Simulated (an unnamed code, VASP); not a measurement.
**MnGa4 in two plane-wave programs**

Aim: how closely do two programs agree when they are given the same cell, functional and k mesh?

Method: plane waves, with VASP 6.6.1 beside it; relaxation of cell and atoms at r2SCAN and relaxation of cell and atoms at r2SCAN with rVV10, in the unnamed code.

## 1. The starting structure

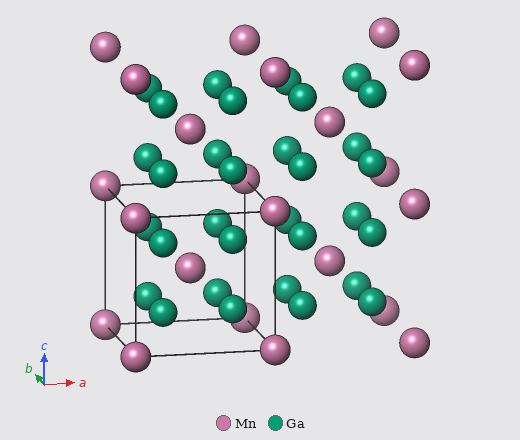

The starting structure, seen slightly off an axis (manganese pink, gallium teal). 2×1×2 cells are drawn. This picture shows the conventional cell, with its axes. Some periodic images of atoms are drawn too.

## 2. The unnamed code: relaxation of cell and atoms, r2SCAN

The unnamed code runs on its default PAW (the set named soft_2) files.

The relaxed volume is the usual yardstick between codes: its relative difference is about their pressure difference at one cell divided by the bulk modulus.

input.yaml reads:

```yaml
crystal:
  lattice:
    - [-2.77186439, 2.77186439, 2.77186439]
    - [2.77186439, -2.77186439, 2.77186439]
    - [2.77186439, 2.77186439, -2.77186439]
  atoms:
    - { symbol: Mn, position: [0.0, 0.0, 0.0], spin: 0.37 }
    - { symbol: Ga, position: [0.0, 0.0, 0.5], spin: -0.01 }
    - { symbol: Ga, position: [0.0, 0.5, 0.0], spin: -0.01 }
    - { symbol: Ga, position: [0.5, 0.0, 0.0], spin: -0.01 }
    - { symbol: Ga, position: [0.5, 0.5, 0.5], spin: -0.01 }
hamiltonian:
  xc: r2scan
  pseudopotentials: { kind: paw }
magnetization:
  spin_polarized: true
kpoints:
  mp_grid: { grid: [6, 6, 6] }
scf:
  occupations: { method: fermi_dirac, width: 0.05 }
relax:
  f_tol: 0.01
  max_steps: 60
  cell: { stress_tol: 0.05 }
output:
  forces: true
  stress: true
```

On the command line:

```
> dft run input.yaml --threads 4 --pin off --max-ram 9216MiB --backend cpu --events-out ev --progress --plain --runs-dir out
```

Numbers of over 12 decimals in the logs are rounded to 6 here.

The program printed:

```text
Engine: dft, aarch64-unknown-linux-gnu
Pseudopotentials: kind: paw
Pseudopotential: Mn, paw, valence charge 15, recommended cutoff 500 eV (meta_gga), Mn.paw
Pseudopotential: Ga, paw, valence charge 13, recommended cutoff 500 eV (meta_gga), Ga.paw
Functional definition: r2SCAN
  parameter k0 = 0.174
  parameter k1 = 0.065
  parameter a1 = 4.9479
  exchange = r2scan_x(k0 = k0, k1 = k1, a1 = a1)
  correlation = r2scan_c
Crystal: 5 atoms, lattice volume = 85.188 Å³
Basis set: ecut = 500 eV, 2171 PW (Γ), exchange–correlation on 144×144×144 points (64 copies of the dense FFT grid, shifted against one another)
Bands: 41, of which v1, the nominal top of the filled ones, is band 34 counted from 1 (33 counted from 0)
Symmetry: 48 space group operations
Space group: Im-3m (ITA 229), of the structure as read, at distance tolerance 4.4e-5 Å
Magnetic group: BNS 229.140 (UNI 1642), of the structure as read, at distance tolerance 4.4e-5 Å
k-points: 16 of 216
Non-local potential: Mn, projectors of the file, l = 0: 3, l = 1: 2, l = 2: 3, l = 3: 1
Non-local potential: Ga, projectors of the file, l = 0: 2, l = 1: 2, l = 2: 3, l = 3: 1
PAW form: soft (Blöchl's): semilocal exchange-correlation on the pseudo side does not see the compensation charge
PAW frozen core: Mn, regenerated for the run's functional (the file was generated under x = pbe(κ = 0.804, μ = 0.219515), c = pbe(β = 0.066725))
PAW frozen core: Ga, regenerated for the run's functional (the file was generated under x = pbe(κ = 0.804, μ = 0.219515), c = pbe(β = 0.066725))
PAW one-centre angular grid: Mn, 590 points (default); XC on 160 Gauss nodes
PAW one-centre angular grid: Ga, 590 points (default); XC on 160 Gauss nodes
Initial density: superposition of atomic densities (chi_scale 0.1, normalization cell)
Starting moments: Σ|m| = 0.41 μB on 5 of 5 sites
Initial wavefunctions: pseudopotential atomic-orbital guess
Functional: x = r2scan, c = r2scan; τ floored in thin density (d = 2e-4 eV/Å³)
SCF iter   1: F=—  HF=-19059.607383 eV  |F-HF|=—  |Δ(HF+E_count)|=         —  Δρ=2.26e-2 (↑2.24e-2 ↓2.26e-2)  dr2=2.99e0  dr2_τ=2.01e-2  dr2_m=1.99e-2  M=0.385 μB ∫|m|=0.483 μB  β_m=1.00  ethr=3.10e-3  ⟨swp⟩=5.9  Hψ=4484  notcnv=0
Mixer restart at iter 1: flushing history
preconditioner: auto → Kerker (q_TF=auto, 2.621 Å⁻¹)  [metal: Δε(μ)=0.072 eV  Ē_g=15.085 eV  σ=0.050 eV  W_gap=0.34  n_scr=18 (ndim 8)  ℏωp=30.9 eV  f_vac=0.000  D(μ)=2.13/eV (n_scr^D=12)]
spin=Collinear: Kerker preconditioning applied to the charge; magnetization (m = ρ↑ − ρ↓) channel mixes plain (no charge-response kernel on spin).
SCF iter   2: F=—  HF=-19062.251651 eV  |F-HF|=—  |Δ(HF+E_count)|=    2.64e0  Δρ=2.08e-2 (↑2.08e-2 ↓1.84e-2)  dr2=2.98e0  dr2_τ=2.14e-3  dr2_m=8.94e-3  M=0.470 μB ∫|m|=0.576 μB  β_m=1.00  ethr=3.10e-3  ⟨swp⟩=2.0  Hψ=1729  notcnv=0  defer=32  κ⁻¹=1.0e0(r=1)
SCF iter   3: F=—  HF=-19063.321434 eV  |F-HF|=—  |Δ(HF+E_count)|=    1.07e0  Δρ=1.89e-2 (↑1.89e-2 ↓1.71e-2)  dr2=2.67e0  dr2_τ=1.44e-3  dr2_m=4.72e-3  M=0.492 μB ∫|m|=0.605 μB  β_m=0.98  ethr=3.10e-3  ⟨swp⟩=2.0  Hψ=1466  notcnv=0  defer=33  κ⁻¹=3.5e-2(r=2)
SCF iter   4: F=—  HF=-19062.430769 eV  |F-HF|=—  |Δ(HF+E_count)|=   8.91e-1  Δρ=1.22e-2 (↑1.22e-2 ↓9.94e-3)  dr2=1.79e-1  dr2_τ=3.72e-3  dr2_m=4.73e-3  M=0.638 μB ∫|m|=0.902 μB  β_m=1.00  ethr=3.10e-3  ⟨swp⟩=4.4  Hψ=3010  notcnv=0  defer=35  κ⁻¹=4.3e-4(r=3)
SCF iter   5: F=—  HF=-19063.908342 eV  |F-HF|=—  |Δ(HF+E_count)|=         —  Δρ=1.11e-2 (↑5.93e-3 ↓1.11e-2)  dr2=1.10e-1  dr2_τ=1.87e-3  dr2_m=1.25e-2  M=0.662 μB ∫|m|=1.024 μB  β_m=1.00  ethr=2.68e-4  ⟨swp⟩=2.9  Hψ=2939  notcnv=0  defer=41
Mixer restart at iter 5: flushing history
SCF iter   6: F=—  HF=-19064.641830 eV  |F-HF|=—  |Δ(HF+E_count)|=   7.33e-1  Δρ=8.85e-3 (↑5.22e-3 ↓8.85e-3)  dr2=1.16e-1  dr2_τ=1.44e-3  dr2_m=4.01e-3  M=0.665 μB ∫|m|=1.104 μB  β_m=1.00  ethr=1.65e-4  ⟨swp⟩=2.8  Hψ=1765  notcnv=0  defer=41  κ⁻¹=1.0e0(r=1)
SCF iter   7: F=—  HF=-19064.919684 eV  |F-HF|=—  |Δ(HF+E_count)|=   2.78e-1  Δρ=8.01e-3 (↑4.66e-3 ↓8.01e-3)  dr2=1.13e-1  dr2_τ=1.08e-3  dr2_m=3.07e-3  M=0.669 μB ∫|m|=1.141 μB  β_m=1.00  ethr=1.65e-4  ⟨swp⟩=2.2  Hψ=1553  notcnv=0  defer=41  κ⁻¹=2.1e-2(r=2)
SCF iter   8: F=—  HF=-19065.521487 eV  |F-HF|=—  |Δ(HF+E_count)|=   6.02e-1  Δρ=3.85e-3 (↑1.78e-3 ↓3.85e-3)  dr2=2.78e-2  dr2_τ=9.18e-5  dr2_m=2.98e-3  M=0.734 μB ∫|m|=1.286 μB  β_m=1.00  ethr=1.65e-4  ⟨swp⟩=3.0  Hψ=2731  notcnv=0  defer=41  κ⁻¹=1.7e-3(r=3)
SCF iter   9: F=—  HF=-19065.581542 eV  |F-HF|=—  |Δ(HF+E_count)|=   6.01e-2  Δρ=1.28e-3 (↑1.28e-3 ↓1.23e-3)  dr2=2.32e-3  dr2_τ=2.14e-5  dr2_m=4.87e-4  M=0.786 μB ∫|m|=1.379 μB  β_m=1.00  ethr=4.14e-5  ⟨swp⟩=2.0  Hψ=1960  notcnv=0  defer=41  κ⁻¹=8.5e-5(r=4)
SCF iter  10: F=—  HF=-19065.619200 eV  |F-HF|=—  |Δ(HF+E_count)|=   3.77e-2  Δρ=6.96e-4 (↑4.98e-4 ↓6.96e-4)  dr2=5.17e-4  dr2_τ=9.43e-6  dr2_m=8.64e-5  M=0.812 μB ∫|m|=1.474 μB  β_m=1.00  ethr=3.47e-6  ⟨swp⟩=2.1  Hψ=2509  notcnv=0  defer=41  κ⁻¹=4.2e-5(r=5)
SCF iter  11: F=—  HF=-19065.624164 eV  |F-HF|=—  |Δ(HF+E_count)|=   4.96e-3  Δρ=3.32e-4 (↑3.32e-4 ↓3.25e-4)  dr2=1.29e-4  dr2_τ=2.47e-6  dr2_m=2.10e-5  M=0.824 μB ∫|m|=1.504 μB  β_m=1.00  ethr=7.71e-7  ⟨swp⟩=2.1  Hψ=2475  notcnv=0  defer=41  κ⁻¹=4.0e-5(r=6)
SCF iter  12: F=—  HF=-19065.624866 eV  |F-HF|=—  |Δ(HF+E_count)|=   7.02e-4  Δρ=2.01e-4 (↑1.55e-4 ↓2.01e-4)  dr2=5.17e-5  dr2_τ=6.63e-7  dr2_m=2.27e-6  M=0.827 μB ∫|m|=1.509 μB  β_m=1.00  ethr=1.92e-7  ⟨swp⟩=2.0  Hψ=2483  notcnv=0  defer=41  κ⁻¹=3.9e-5(r=7)
SCF iter  13: F=—  HF=-19065.625087 eV  |F-HF|=—  |Δ(HF+E_count)|=   2.22e-4  Δρ=1.55e-4 (↑8.63e-5 ↓1.55e-4)  dr2=1.39e-5  dr2_τ=3.15e-7  dr2_m=7.54e-6  M=0.829 μB ∫|m|=1.508 μB  β_m=1.00  ethr=7.71e-8  ⟨swp⟩=2.0  Hψ=2394  notcnv=0  defer=41  κ⁻¹=2.2e-5(r=8)
SCF iter  14: F=—  HF=-19065.625010 eV  |F-HF|=—  |Δ(HF+E_count)|=   7.73e-5  Δρ=1.10e-4 (↑1.10e-4 ↓4.32e-5)  dr2=8.57e-6  dr2_τ=7.81e-8  dr2_m=3.05e-6  M=0.829 μB ∫|m|=1.511 μB  β_m=1.00  ethr=2.07e-8  ⟨swp⟩=2.0  Hψ=2398  notcnv=0  defer=41  κ⁻¹=6.4e-6(r=8)
SCF iter  15: F=—  HF=-19065.625081 eV  |F-HF|=—  |Δ(HF+E_count)|=   7.05e-5  Δρ=3.43e-5 (↑1.86e-5 ↓3.43e-5)  dr2=2.04e-6  dr2_τ=1.67e-8  dr2_m=7.71e-8  M=0.829 μB ∫|m|=1.514 μB  β_m=1.00  ethr=1.28e-8  ⟨swp⟩=2.0  Hψ=2395  notcnv=0  defer=41  κ⁻¹=2.3e-6(r=8)
SCF iter  16: F=—  HF=-19065.625100 eV  |F-HF|=—  |Δ(HF+E_count)|=   1.91e-5  Δρ=2.26e-5 (↑2.26e-5 ↓2.24e-5)  dr2=1.94e-7  dr2_τ=1.04e-8  dr2_m=2.78e-7  M=0.830 μB ∫|m|=1.516 μB  β_m=1.00  ethr=3.04e-9  ⟨swp⟩=2.1  Hψ=2404  notcnv=0  defer=41  κ⁻¹=5.5e-6(r=8)
SCF iter  17: F=—  HF=-19065.625106 eV  |F-HF|=—  |Δ(HF+E_count)|=   6.16e-6  Δρ=1.02e-5 (↑1.02e-5 ↓9.78e-6)  dr2=2.23e-7  dr2_τ=7.39e-10  dr2_m=1.52e-9  M=0.830 μB ∫|m|=1.516 μB  β_m=1.00  ethr=2.89e-10  ⟨swp⟩=2.8  Hψ=2508  notcnv=0  defer=41  κ⁻¹=2.5e-5(r=8)
SCF iter  18: F=—  HF=-19065.625106 eV  |F-HF|=—  |Δ(HF+E_count)|=   2.21e-7  Δρ=5.52e-6 (↑2.98e-6 ↓5.52e-6)  dr2=1.24e-8  dr2_τ=2.03e-10  dr2_m=8.85e-9  M=0.830 μB ∫|m|=1.516 μB  β_m=1.00  ethr=2.89e-10  ⟨swp⟩=2.0  Hψ=2374  notcnv=0  defer=41  κ⁻¹=3.3e-6(r=8)
SCF iter  19: F=—  HF=-19065.625106 eV  |F-HF|=—  |Δ(HF+E_count)|=   3.08e-7  Δρ=3.07e-6 (↑1.65e-6 ↓3.07e-6)  dr2=1.75e-8  dr2_τ=8.19e-11  dr2_m=8.56e-10  M=0.830 μB ∫|m|=1.515 μB  β_m=1.00  ethr=1.84e-11  ⟨swp⟩=2.4  Hψ=2437  notcnv=0  defer=41  κ⁻¹=2.0e-5(r=8)
SCF iter  20: F=-19065.625106 eV  HF=-19065.625106 eV  |F-HF|=1.79e-8  |Δ(HF+E_count)|=   1.65e-7  Δρ=2.50e-6 (↑2.46e-6 ↓2.50e-6)  dr2=2.47e-8  dr2_τ=4.77e-11  dr2_m=1.14e-10  M=0.830 μB ∫|m|=1.515 μB  ethr=1.84e-11  ⟨swp⟩=2.0  Hψ=4710  notcnv=0
SCF 1 converged in 20 iterations: F = -19065.625106 eV  dr2 = 2.47e-8
  greatest PAW one-centre occupation: 1.001 electrons in one spin orbital (limit 2), on the Mn atom at site 0 (counted from 0), in its partial waves of l = 1
relax step   1: F+E_penalty+E_count = -19065.62510647 eV  Δ(F+E_penalty+E_count) = +0.000e0 eV  max|allowed force component| = 1.173e-29 eV/Å  Δτ_max = 0.0000 Å  P = +0.151 GPa  Ω = 85.188 Å³  (20 SCF iters, dr2 threshold 1.00e-7 eV, accepted)
[...]
relax step   2: F+E_penalty+E_count = -19065.62511976 eV  Δ(F+E_penalty+E_count) = -1.329e-5 eV  max|allowed force component| = 8.336e-30 eV/Å  Δτ_max = 0.0000 Å  P = +0.035 GPa  Ω = 85.288 Å³  energy of the carried Pulay correction = -4.490e-5 eV  (11 SCF iters, dr2 threshold 5.69e-8 eV, accepted)
[...]
relax step   3: F+E_penalty+E_count = -19065.62516858 eV  Δ(F+E_penalty+E_count) = -4.882e-5 eV  max|allowed force component| = 6.495e-30 eV/Å  Δτ_max = 0.0000 Å  P = +0.036 GPa  Ω = 85.288 Å³  stress off target by 3.57e-2 GPa  SCF on the basis re-selected at this cell (its energy is not comparable with the rows above)  (12 SCF iters)
basis re-selected at this cell: Δ(F+E_penalty+E_count) = -4.882e-5 eV, ΔP = +0.000 GPa vs the last step (what re-selecting the basis moved, of the pressure what is left beyond the Pulay correction that the steps carried, after the strain that the cell walked since its last selection, with what the two solves' SCF thresholds leave and, on support functions, any second-order correction that the steps lacked; it is no m [...]
SCF converged after 12 iterations
Stability not checked: this state was not tested for a lower state beside it, because the mixer in use, unlike msr1, does not test its closes by its own steps (another_mixer; see scf.mixing.algorithm and scf.lower_state_search)
Magnetization: 0.8313 μB (33.9156 up, 33.0844 down)
Absolute magnetization: 1.5129 μB (∫|ρ↑−ρ↓|, with the PAW one-centre terms)
Spin contamination: 0.1513 ħ² per cell (⟨S²⟩ above its minimum at these occupations)
Per-site moments (μB) at R_I (Å): [(1.126216, 0.990597), (-0.033631, 0.990597), (-0.033631, 0.990597), (-0.033631, 0.990597), (-0.033631, 0.990597)]
Free energy (F): -19065.625169 eV
Harris-Foulkes:  -19065.625169 eV  (|F-HF|=0.00e0)
Internal energy: -19065.607728 eV  (E = F + TS)
E sigma→0 (E₀):  -19065.616449 eV
Entropy (-TS):   -0.017440 eV (-3.488 meV/atom)
Fermi energy:    11.084065 eV
--- Per-component energies (eV) ---
  E_band       = -420.709441
  E_kinetic    = 772.067341
  E_local      = -9727.015811  (includes V_loc(G=0)·N_el)
  E_nonlocal   = 1938.461519
  E_hartree    = 4485.345414
  E_xc         = -363.118957
  E_vxc        = -405.965845  (∫ρ·V_xc dr)
  E_paw        = -9313.358920  (= ΣΔE_a)
  E_vpaw       = -1993.447916  (= ΣTr[D̂ρ^β])
  E_aug_tail   = -0.000145  (compensation charges beyond the density's cutoff)
  E_vtau       = 24.500781  (kinetic-family band-sum trace: ∫τ·v_τ [+ j·A + Jᵃ·Aᵃ] dr)
  E_ewald      = -6855.092846
  E_core_change = -2.895323  (= ΣΔE_core)
  E_smearing   = -0.017440  (= −TS)
  E_closure    = -0.000000  (closes the sum)
  Σ components = -19065.625169   (vs F -19065.625169, Δ=0.00e0)
--- Forces (eV/Å), atoms counted from 1 ---
  atom   1  Mn     0.00000000     0.00000000     0.00000000
  atom   2  Ga     0.00000000    -0.00000000     0.00000000
  atom   3  Ga     0.00000000    -0.00000000     0.00000000
  atom   4  Ga     0.00000000     0.00000000    -0.00000000
  atom   5  Ga     0.00000000     0.00000000     0.00000000
  max |Σ_I F_I| component: 3.35e-29 eV/Å
--- Stress (GPa, compression-positive) ---
        0.035658      -0.000000       0.000000
        0.000000       0.035658      -0.000000
        0.000000       0.000000       0.035658
  P = ⅓ Tr σ = 0.0357 GPa (0.357 kbar)
--- Relaxed structure (2 steps of the walk, 2 accepted, 1 SCFs on fresh bases) ---
  F+E_penalty+E_count = -19065.62516858 eV   max|allowed force component| = 6.495e-30 eV/Å   (the final SCF, on the basis selected at the relaxed cell)
  cell:  # Å, volume = 85.2878 Å³
    - [-2.772952, 2.772952, 2.772952]
    - [2.772952, -2.772952, 2.772952]
    - [2.772952, 2.772952, -2.772952]
  atoms:
    - { symbol: Mn, position: [0, 0, 0] }
    - { symbol: Ga, position: [0.0, 0.0, 0.5] }
    - { symbol: Ga, position: [0.0, 0.5, 0.0] }
    - { symbol: Ga, position: [0.5, 0.0, 0.0] }
    - { symbol: Ga, position: [0.5, 0.5, 0.5] }
```

Elapsed: 20 s, on 4 threads of Arm Neoverse V1, shared host; peak memory 0.72 GiB; 73 s of CPU time.

(Part 1 of 3 ends here.)

[Lines on the potential files, build, host, timing and source positions are cut from VASP's logs without a mark.]

[Logs are printed without paths, hosts, clocks, repeated set-up lines and the standing remarks that a program may print on its own settings, such as how far it seeks lower states.]

[Hosts, paths, dates, database ids (printed as entryN), source tags and the programs' standing remarks are cut or masked in the printed files.]
